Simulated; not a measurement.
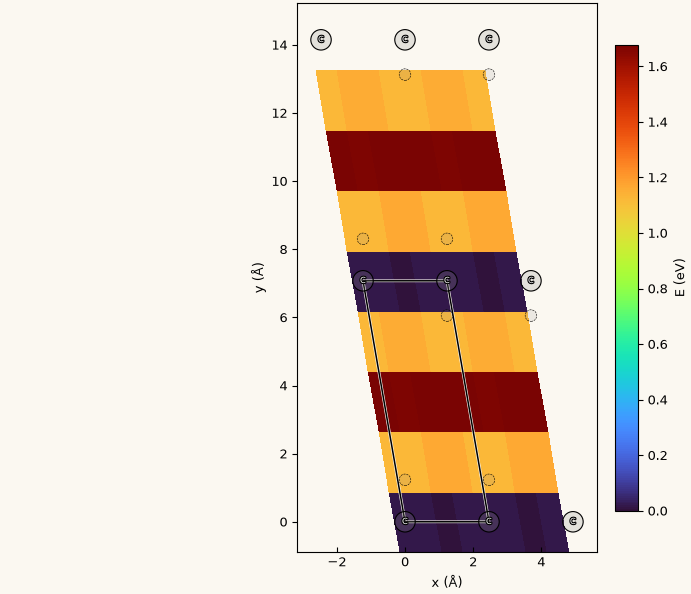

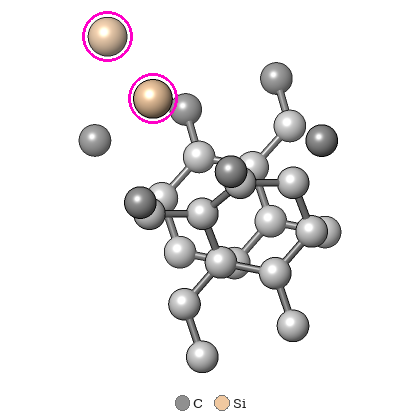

Energy landscape of Si on a C(101) slab cut from the P6_3/mmc phase, its upper half relaxed before the scan (20 atoms of substrate and one adsorbate in a 2 × 1 cell). 
- Si is moved over the surface cell at a fixed height above a rigid substrate; the origin of the map has the adsorbate above C19; the height is held at 2.50 Å.
- Places are given modulo a cell vector. The map is drawn in real space over the plane of the surface.
- The scan uses a 4 × 4 grid.
- Places are given in fractions of the 1 × 1 surface cell.
- Energies: eV, counted from the lowest grid point.
- The runs have no spin polarisation, so an open-shell adsorbate far from the surface lies too high. At a fixed height the lowest place need not be the adsorption site.
- Method: DFT PBE+D3(BJ), scalar-relativistic, plane waves, PAW. Settings: cutoff 420 eV, k-mesh 6×4×1, gaussian smearing 0.1 eV, no spin polarisation.

Drawn: one coloured cell a grid point, labelled circles for the atoms of the top layer and small ones for the second layer, the outline of one cell of the 2 × 2 shown. The second picture is the structure at the lowest point; rings mark the moved atoms.

Q: What does the map say about the system?

A: The lowest grid point is at a bridge site between two C atoms, (2/4, 0/4) of the cell vectors. The highest grid point, (3/4, 2/4) of the cell vectors, lies 1.68 eV above the lowest.

The values on the grid:

| second ↓, first → | 0/4 | 1/4 | 2/4 | 3/4 |
| --- | --- | --- | --- | --- |
| 3/4 | 1.13 | 1.15 | 1.16 | 1.13 |
| 2/4 | 1.67 | 1.67 | 1.67 | 1.68 |
| 1/4 | 1.12 | 1.12 | 1.16 | 1.16 |
| 0/4 | 0.01 | 0.01 | 0.00 | 0.01 |

Each point was launched as `dft run input.yaml --threads 4 --pin off --max-ram 12288MiB --backend cpu --events-out ev --progress --plain --runs-dir out`. The whole map (16 points run) took 16 min on 4 threads of Intel(R) Xeon(R) Platinum 8488C (Sapphire Rapids), with other jobs on the host.

PAW datasets: the set soft_1.
